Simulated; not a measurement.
# How the atoms of ZrSe₂ vibrate

ZrSe₂, trigonal, space group P3̄m1 (No. 164). Drawn are two of the zone-centre modes. The arrows give direction and relative size of each atom's displacement. Modes computed with PBE+D3(BJ) by linear response (a plane-wave cutoff of 420 eV and 15 × 15 × 8 k-points), at the computed lattice constants.

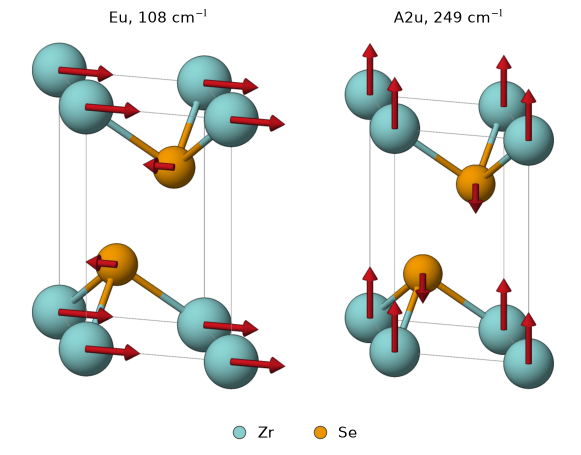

- The Eu mode at 108 cm⁻¹ is twofold, so the motion can also point elsewhere; in it Zr has 63 % of the kinetic energy.
- The A2u mode at 249 cm⁻¹: Zr has 63 % of the kinetic energy.

The run (DFPT phonons, PBE+D3(BJ), ZrSe2, 3 atoms, k-mesh 15×15×8, cutoff 420 eV) took 40 s on 8 threads of AMD EPYC 9R14 (Zen 4), shared host.
